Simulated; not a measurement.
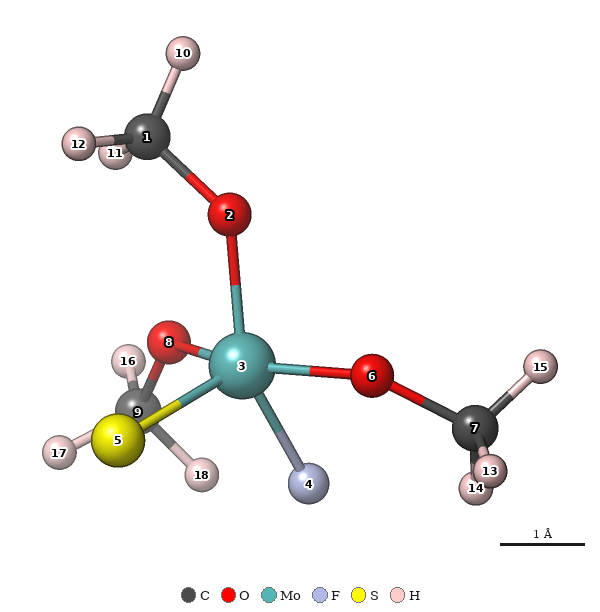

The starting structure (ball-and-stick view, seen at a tilt; atoms are numbered from 1 in the order of the input). Sticks mark near contacts.

# Molecular dynamics of C₃H₉FMoO₃S (part 1 of 3)

C₃H₉FMoO₃S, computed with RKS BLYP-d4/def2-SVP.

The geometry comes from this level: PBE0-D4/def2-TZVP. Figures and captions count atoms from 1; the log counts them from 0 in places.

What the program printed:
```
Functional definition: BLYP
  name "BLYP"
  cite "Becke, Phys. Rev. A 38, 3098 (1988) doi:10.1103/PhysRevA.38.3098"
  cite "Lee, Yang & Parr, Phys. Rev. B 37, 785 (1988) doi:10.1103/PhysRevB.37.785"
  parameter beta = 0.0042
  parameter a = 0.04918
  parameter b = 0.132
  parameter c = 0.2533
  parameter d = 0.349
  exchange = b88_x(beta = beta)
  correlation = lyp_c(a = a, b = b, c = c, d = d)
2081 factors; their error is unknown
mean field evaluation 1: about -24772.7956 eV, gradient 1.0e2 eV
mean field evaluation 2: about -24500.9534 eV, gradient 3.4e2 eV
mean field evaluation 4: about -24773.2571 eV, gradient 9.6e1 eV
mean field evaluation 8: about -24795.4682 eV, gradient 5.9e0 eV
mean field evaluation 16: about -24795.4632 eV, gradient 6.5e-2 eV
mean field -24795.46323082 eV, -911.2164667641 hartree, gradient 4.5e-5 eV, S^2 0.000000; 0 other end points of the search recorded, 0 dependent functions left out
the calculation of the forces begins
reference -24795.46370130 eV, -911.2164840540 hartree; 45, 45 occupied and 147, 147 virtual orbitals, 2081 factors
md step     0: t =     0.00 fs  T =   661.1 K  F+E_penalty+E_count = -24796.53661063 eV  E_kin = 1.538194 eV  (39 SCF iters)
these checks for a lower state are left out or cut short: starts, cluster_reference, orbital_swaps, neighbouring_geometries, increment
2081 factors; their error is unknown
mean field evaluation 32: about -24795.4493 eV, gradient 2.4e-5 eV
mean field -24795.44926226 eV, -911.2159534290 hartree, gradient 2.4e-5 eV, S^2 0.000000; 0 other end points of the search recorded, 0 dependent functions left out
the calculation of the forces begins
reference -24795.44973344 eV, -911.2159707443 hartree; 45, 45 occupied and 147, 147 virtual orbitals, 2081 factors
md step     1: t =     0.50 fs  T =   664.4 K  F+E_penalty+E_count = -24796.52263478 eV  E_kin = 1.545830 eV  (37 SCF iters, 7 dispersion substeps)
[... from here on the SCF iterations and repeated set-up lines of each step are left out, up to the last step ...]
md step     2: t =     1.00 fs  T =   672.7 K  F+E_penalty+E_count = -24796.48943651 eV  E_kin = 1.565064 eV  (38 SCF iters, 7 dispersion substeps)
md step     3: t =     1.50 fs  T =   645.4 K  F+E_penalty+E_count = -24796.44334871 eV  E_kin = 1.501523 eV  (38 SCF iters, 7 dispersion substeps)
md step     4: t =     2.00 fs  T =   616.6 K  F+E_penalty+E_count = -24796.38630302 eV  E_kin = 1.434540 eV  (38 SCF iters, 7 dispersion substeps)
md step     5: t =     2.50 fs  T =   595.7 K  F+E_penalty+E_count = -24796.32230002 eV  E_kin = 1.386064 eV  (38 SCF iters, 7 dispersion substeps)
md step     6: t =     3.00 fs  T =   547.3 K  F+E_penalty+E_count = -24796.25639022 eV  E_kin = 1.273440 eV  (39 SCF iters, 7 dispersion substeps)
md step     7: t =     3.50 fs  T =   509.7 K  F+E_penalty+E_count = -24796.19465895 eV  E_kin = 1.185843 eV  (39 SCF iters, 7 dispersion substeps)
md step     8: t =     4.00 fs  T =   516.0 K  F+E_penalty+E_count = -24796.13809032 eV  E_kin = 1.200540 eV  (39 SCF iters, 7 dispersion substeps)
md step     9: t =     4.50 fs  T =   503.1 K  F+E_penalty+E_count = -24796.08435084 eV  E_kin = 1.170628 eV  (39 SCF iters, 7 dispersion substeps)
md step    10: t =     5.00 fs  T =   494.1 K  F+E_penalty+E_count = -24796.03496984 eV  E_kin = 1.149666 eV  (39 SCF iters, 7 dispersion substeps)
md step    11: t =     5.50 fs  T =   509.0 K  F+E_penalty+E_count = -24795.99372879 eV  E_kin = 1.184391 eV  (38 SCF iters, 7 dispersion substeps)
md step    12: t =     6.00 fs  T =   489.9 K  F+E_penalty+E_count = -24795.96038290 eV  E_kin = 1.139837 eV  (38 SCF iters, 7 dispersion substeps)
md step    13: t =     6.50 fs  T =   479.3 K  F+E_penalty+E_count = -24795.93474739 eV  E_kin = 1.115061 eV  (39 SCF iters, 7 dispersion substeps)
md step    14: t =     7.00 fs  T =   491.7 K  F+E_penalty+E_count = -24795.91736472 eV  E_kin = 1.143955 eV  (39 SCF iters, 7 dispersion substeps)
md step    15: t =     7.50 fs  T =   480.4 K  F+E_penalty+E_count = -24795.91111141 eV  E_kin = 1.117809 eV  (39 SCF iters, 7 dispersion substeps)
md step    16: t =     8.00 fs  T =   492.7 K  F+E_penalty+E_count = -24795.92212910 eV  E_kin = 1.146407 eV  (39 SCF iters, 7 dispersion substeps)
md step    17: t =     8.50 fs  T =   496.0 K  F+E_penalty+E_count = -24795.95248947 eV  E_kin = 1.154092 eV  (39 SCF iters, 7 dispersion substeps)
md step    18: t =     9.00 fs  T =   507.9 K  F+E_penalty+E_count = -24795.99651067 eV  E_kin = 1.181774 eV  (39 SCF iters, 7 dispersion substeps)
md step    19: t =     9.50 fs  T =   521.0 K  F+E_penalty+E_count = -24796.04806763 eV  E_kin = 1.212278 eV  (39 SCF iters, 7 dispersion substeps)
md step    20: t =    10.00 fs  T =   515.8 K  F+E_penalty+E_count = -24796.10155089 eV  E_kin = 1.200206 eV  (42 SCF iters, 7 dispersion substeps)
md step    21: t =    10.50 fs  T =   539.0 K  F+E_penalty+E_count = -24796.14901544 eV  E_kin = 1.254082 eV  (39 SCF iters, 7 dispersion substeps)
md step    22: t =    11.00 fs  T =   558.2 K  F+E_penalty+E_count = -24796.17775890 eV  E_kin = 1.298844 eV  (39 SCF iters, 7 dispersion substeps)
md step    23: t =    11.50 fs  T =   584.7 K  F+E_penalty+E_count = -24796.18143374 eV  E_kin = 1.360349 eV  (39 SCF iters, 7 dispersion substeps)
md step    24: t =    12.00 fs  T =   573.8 K  F+E_penalty+E_count = -24796.15979225 eV  E_kin = 1.334978 eV  (39 SCF iters, 7 dispersion substeps)
md step    25: t =    12.50 fs  T =   552.8 K  F+E_penalty+E_count = -24796.12039857 eV  E_kin = 1.286124 eV  (39 SCF iters, 7 dispersion substeps)
md step    26: t =    13.00 fs  T =   519.0 K  F+E_penalty+E_count = -24796.07026496 eV  E_kin = 1.207541 eV  (39 SCF iters, 7 dispersion substeps)
md step    27: t =    13.50 fs  T =   502.9 K  F+E_penalty+E_count = -24796.02074209 eV  E_kin = 1.170158 eV  (39 SCF iters, 7 dispersion substeps)
md step    28: t =    14.00 fs  T =   505.1 K  F+E_penalty+E_count = -24795.98222184 eV  E_kin = 1.175097 eV  (39 SCF iters, 7 dispersion substeps)
md step    29: t =    14.50 fs  T =   481.4 K  F+E_penalty+E_count = -24795.94934442 eV  E_kin = 1.120069 eV  (39 SCF iters, 7 dispersion substeps)
md step    30: t =    15.00 fs  T =   441.6 K  F+E_penalty+E_count = -24795.91547891 eV  E_kin = 1.027405 eV  (39 SCF iters, 7 dispersion substeps)
md step    31: t =    15.50 fs  T =   400.5 K  F+E_penalty+E_count = -24795.87540180 eV  E_kin = 0.931777 eV  (39 SCF iters, 7 dispersion substeps)
md step    32: t =    16.00 fs  T =   385.7 K  F+E_penalty+E_count = -24795.83029063 eV  E_kin = 0.897381 eV  (39 SCF iters, 7 dispersion substeps)
md step    33: t =    16.50 fs  T =   402.2 K  F+E_penalty+E_count = -24795.78141169 eV  E_kin = 0.935875 eV  (39 SCF iters, 7 dispersion substeps)
md step    34: t =    17.00 fs  T =   377.7 K  F+E_penalty+E_count = -24795.72694253 eV  E_kin = 0.878735 eV  (39 SCF iters, 7 dispersion substeps)
md step    35: t =    17.50 fs  T =   348.4 K  F+E_penalty+E_count = -24795.66893558 eV  E_kin = 0.810636 eV  (39 SCF iters, 7 dispersion substeps)
md step    36: t =    18.00 fs  T =   320.2 K  F+E_penalty+E_count = -24795.61636116 eV  E_kin = 0.744930 eV  (39 SCF iters, 7 dispersion substeps)
md step    37: t =    18.50 fs  T =   310.2 K  F+E_penalty+E_count = -24795.57908647 eV  E_kin = 0.721645 eV  (40 SCF iters, 7 dispersion substeps)
md step    38: t =    19.00 fs  T =   306.4 K  F+E_penalty+E_count = -24795.55622127 eV  E_kin = 0.712970 eV  (40 SCF iters, 7 dispersion substeps)
md step    39: t =    19.50 fs  T =   299.3 K  F+E_penalty+E_count = -24795.54721470 eV  E_kin = 0.696288 eV  (40 SCF iters, 7 dispersion substeps)
md step    40: t =    20.00 fs  T =   301.8 K  F+E_penalty+E_count = -24795.55252481 eV  E_kin = 0.702247 eV  (40 SCF iters, 7 dispersion substeps)
md step    41: t =    20.50 fs  T =   312.4 K  F+E_penalty+E_count = -24795.57500660 eV  E_kin = 0.726863 eV  (40 SCF iters, 7 dispersion substeps)
md step    42: t =    21.00 fs  T =   326.6 K  F+E_penalty+E_count = -24795.61065571 eV  E_kin = 0.759994 eV  (44 SCF iters, 7 dispersion substeps)
md step    43: t =    21.50 fs  T =   368.2 K  F+E_penalty+E_count = -24795.64291378 eV  E_kin = 0.856766 eV  (40 SCF iters, 7 dispersion substeps)
md step    44: t =    22.00 fs  T =   392.3 K  F+E_penalty+E_count = -24795.66098042 eV  E_kin = 0.912848 eV  (40 SCF iters, 7 dispersion substeps)
md step    45: t =    22.50 fs  T =   392.7 K  F+E_penalty+E_count = -24795.65637581 eV  E_kin = 0.913648 eV  (40 SCF iters, 7 dispersion substeps)
md step    46: t =    23.00 fs  T =   382.8 K  F+E_penalty+E_count = -24795.62374316 eV  E_kin = 0.890711 eV  (40 SCF iters, 7 dispersion substeps)
md step    47: t =    23.50 fs  T =   381.6 K  F+E_penalty+E_count = -24795.56665651 eV  E_kin = 0.887864 eV  (40 SCF iters, 7 dispersion substeps)
md step    48: t =    24.00 fs  T =   357.6 K  F+E_penalty+E_count = -24795.49493630 eV  E_kin = 0.831932 eV  (40 SCF iters, 7 dispersion substeps)
md step    49: t =    24.50 fs  T =   336.5 K  F+E_penalty+E_count = -24795.42833204 eV  E_kin = 0.783006 eV  (40 SCF iters, 7 dispersion substeps)
these checks for a lower state are left out or cut short: starts, cluster_reference, orbital_swaps, neighbouring_geometries, increment
2081 factors; their error is unknown
mean field -24794.34952432 eV, -911.1755388051 hartree, gradient 1.4e-5 eV, S^2 0.000000; 0 other end points of the search recorded, 0 dependent functions left out
the calculation of the forces begins
reference -24794.35000034 eV, -911.1755562986 hartree; 45, 45 occupied and 147, 147 virtual orbitals, 2081 factors
2081 factors; their error is unknown
mean field evaluation 448: about -24793.6978 eV, gradient 1.9e1 eV
mean field -24794.34952432 eV, -911.1755388051 hartree, gradient 1.6e-5 eV, S^2 0.000000; 1 other end points of the search recorded, 0 dependent functions left out
the calculation of the forces begins
reference -24794.35000034 eV, -911.1755562986 hartree; 45, 45 occupied and 147, 147 virtual orbitals, 2081 factors
md step    50: t =    25.00 fs  T =   323.8 K  F+E_penalty+E_count = -24795.38480637 eV  E_kin = 0.753348 eV  (42 SCF iters, 7 dispersion substeps)
```

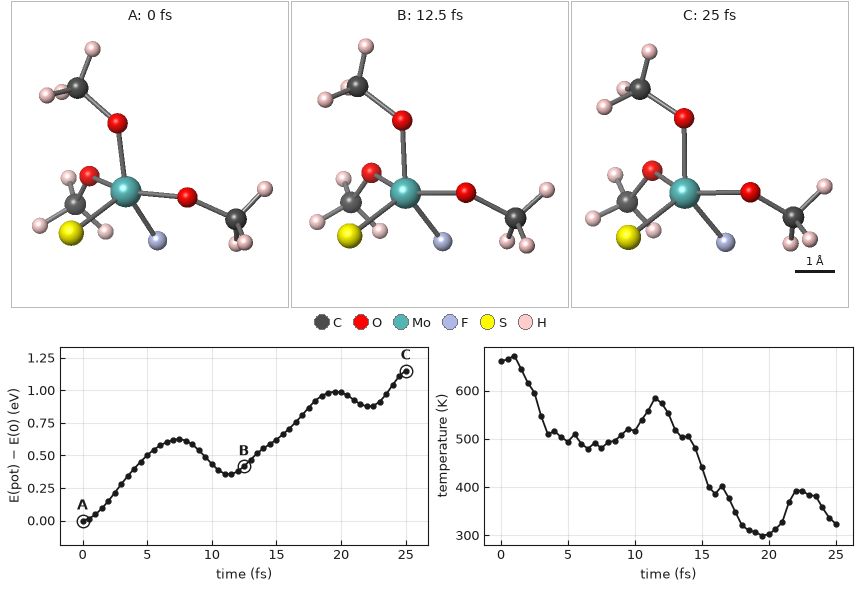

Frames of the molecular dynamics (ball-and-stick, seen at a tilt) above the curves, on which the letters mark them. The trajectory kept here has 51 frames over 25 fs. The temperature starts at 661 K, ranges from 299 to 673 K and averages 386 K over the second half. The potential energy ends 1.152 eV above its first value. After an unweighted best fit of the last frame on the first, the root-mean-square displacement is 0.22 Å, and H12 has moved furthest (0.48 Å).

```
Total energy: -24795.38528239 eV, -911.2136022120 hartree
Atom 0 at     2.375207    -0.778640    -1.068372 Å, force    -0.490453    -0.709823    -1.742070 eV/Å
Atom 1 at     1.677115     0.308048    -0.540633 Å, force    -2.587076    -0.051609     0.188359 eV/Å
Atom 2 at    -0.305531     0.275107    -0.419868 Å, force     1.676756     1.432276     1.611233 eV/Å
Atom 3 at    -1.712286     0.484279     0.963095 Å, force     0.799058    -0.870731    -1.188144 eV/Å
Atom 4 at    -1.306098     0.040335    -2.317815 Å, force     0.431833    -0.138081     0.489146 eV/Å
Atom 5 at    -0.091105     2.264459    -0.081850 Å, force    -0.655742    -3.471899    -1.148271 eV/Å
Atom 6 at    -0.778130     2.872410     0.927301 Å, force     2.021091     4.400035     0.845101 eV/Å
Atom 7 at     0.012780    -1.511991     0.280221 Å, force    -1.780312    -0.077957    -0.214154 eV/Å
Atom 8 at    -0.956586    -2.597781     0.536024 Å, force     2.654271     0.518868     1.669610 eV/Å
Atom 9 at     3.403478    -0.413865    -1.129438 Å, force     0.727907    -0.540719    -0.115443 eV/Å
Atom 10 at     2.218572    -1.769085    -0.570198 Å, force     0.265272     0.482637     0.818192 eV/Å
Atom 11 at     1.968898    -1.082058    -2.096090 Å, force     0.569960     0.635174     0.342325 eV/Å
Atom 12 at    -1.211753     3.839362     0.508262 Å, force     0.195849    -0.388443     0.310258 eV/Å
Atom 13 at    -1.573150     2.365194     1.400085 Å, force    -1.222768    -1.307501     0.642855 eV/Å
Atom 14 at    -0.011653     3.216072     1.737022 Å, force    -0.965358    -0.348168    -0.632883 eV/Å
Atom 15 at    -0.389856    -3.452808     0.993688 Å, force    -0.066386     0.452025     0.078524 eV/Å
Atom 16 at    -1.347277    -2.988925    -0.348692 Å, force    -1.101184    -0.468374    -2.290427 eV/Å
Atom 17 at    -1.734801    -2.290943     1.231074 Å, force    -0.472718     0.452291     0.335788 eV/Å
Dipole moment:     0.043637    -0.513880     0.091208 e Å
```

Trajectory as extended XYZ (Å, eV, eV/Å), 26 of the 51 frames kept, from step=0 to step=50:
```
18
Properties=species:S:1:pos:R:3:forces:R:3 step=0 time_fs=0.0 energy=-24796.53661 temperature=661.1
C     2.4214   -0.7953   -1.1433    0.1006   0.0776   0.0106
O     1.5678    0.2139   -0.6865    0.5958   0.3177  -0.0261
Mo   -0.2544    0.2963   -0.3927    0.1021   0.1154   0.5310
F    -1.6863    0.3139    0.8699   -0.6234   0.0121   0.4677
S    -1.1637    0.0973   -2.2751   -0.6310  -0.1549  -1.2947
O    -0.2174    2.1017   -0.0165    0.2414   0.7125  -0.1497
C    -0.7763    3.0157    0.8744    0.0459   0.0811  -0.0656
O    -0.1354   -1.4827    0.1741    0.4067  -0.5264   0.0519
C    -1.0571   -2.4014    0.6806    0.0920  -0.1109   0.0054
H     3.4494   -0.5415   -0.8754    0.5849   0.0682   0.1062
H     2.1425   -1.7476   -0.6787   -0.1213  -0.5124   0.2201
H     2.3352   -0.8907   -2.2309   -0.0145  -0.0881  -0.5778
H    -1.2184    3.8414    0.3096   -0.2558   0.4806  -0.2411
H    -1.5503    2.5220    1.4706   -0.4088  -0.2400   0.3271
H     0.0002    3.4093    1.5371    0.3700   0.2501   0.3861
H    -0.5227   -3.1612    1.2568    0.2186  -0.4450   0.3201
H    -1.5897   -2.8815   -0.1483   -0.3138  -0.2816  -0.4079
H    -1.7824   -1.8982    1.3260   -0.3894   0.2439   0.3367
18
Properties=species:S:1:pos:R:3:forces:R:3 step=2 time_fs=1.0 energy=-24796.48944 temperature=672.7
C     2.4315   -0.7895   -1.1427   -0.8551   0.2034  -0.3039
O     1.5719    0.2210   -0.6806    0.4636   0.2938  -0.0425
Mo   -0.2579    0.2954   -0.3924    0.3808  -0.1162   0.3352
F    -1.6836    0.3215    0.8730   -0.6459  -0.0100   0.4884
S    -1.1719    0.0963   -2.2769   -0.5686  -0.1762  -1.1795
O    -0.2043    2.0978   -0.0307   -0.0360   1.3057   0.4240
C    -0.7787    3.0122    0.8793    0.8232   0.4795  -0.1501
O    -0.1317   -1.4845    0.1812    0.7488  -0.2955  -0.0944
C    -1.0433   -2.4049    0.6707   -0.1423  -0.2212   0.1941
H     3.4384   -0.5246   -0.8813    1.2100   0.1371   0.1351
H     2.1361   -1.7297   -0.6890   -0.0845  -0.8383   0.5327
H     2.2910   -0.9169   -2.2230    0.1923   0.0563  -0.5751
H    -1.2265    3.8436    0.3014   -0.0300   0.1535   0.0772
H    -1.5344    2.5140    1.4774   -0.7128  -0.4445   0.3410
H    -0.0067    3.4023    1.5941   -0.1057  -0.0043  -0.3568
H    -0.5401   -3.1875    1.2455    0.3365  -0.3414   0.3660
H    -1.5624   -2.8813   -0.1610   -0.4829  -0.3384  -0.5847
H    -1.7695   -1.8914    1.3052   -0.4916   0.1566   0.3934
18
Properties=species:S:1:pos:R:3:forces:R:3 step=4 time_fs=2.0 energy=-24796.38630 temperature=616.6
C     2.4407   -0.7857   -1.1418   -1.5348   0.1663  -0.5201
O     1.5760    0.2282   -0.6746    0.3755   0.2109  -0.0697
Mo   -0.2615    0.2943   -0.3924    0.6153  -0.2986   0.1667
F    -1.6820    0.3302    0.8760   -0.6471  -0.0410   0.4902
S    -1.1804    0.0943   -2.2790   -0.5010  -0.1949  -1.0580
O    -0.1921    2.0948   -0.0442   -0.2781   1.7847   0.9046
C    -0.7807    3.0071    0.8848    1.2605   0.7883  -0.0646
O    -0.1280   -1.4864    0.1881    1.0831  -0.0653  -0.2308
C    -1.0293   -2.4078    0.6607   -0.4923  -0.5841   0.4713
H     3.4386   -0.5079   -0.8818    1.4056   0.0986   0.0553
H     2.1267   -1.7231   -0.6964    0.0351  -0.8569   0.7028
H     2.2463   -0.9428   -2.2178    0.4403   0.2189  -0.4136
H    -1.2371    3.8470    0.2957    0.1927  -0.2052   0.4017
H    -1.5228    2.4976    1.4901   -0.7836  -0.4876   0.1996
H    -0.0114    3.3959    1.6498   -0.5006  -0.2151  -1.0416
H    -0.5547   -3.2188    1.2396    0.3292  -0.0276   0.2484
H    -1.5393   -2.8854   -0.1777   -0.5248  -0.2848  -0.5764
H    -1.7601   -1.8843    1.2894   -0.4750  -0.0064   0.3342
```

The run behind this (18 atoms in its input) took 1.9 min of wall time on one NVIDIA H100 GPU, with 4 threads of AMD EPYC 7R13. The command was `dft run in.yaml --threads 4 --pin off --events-out ev --progress --plain --max-ram 41984MiB --backend cuda --devices 0, --max-vram 37GiB`. The host and GPU were shared, so the time is rough. The program was a development build.
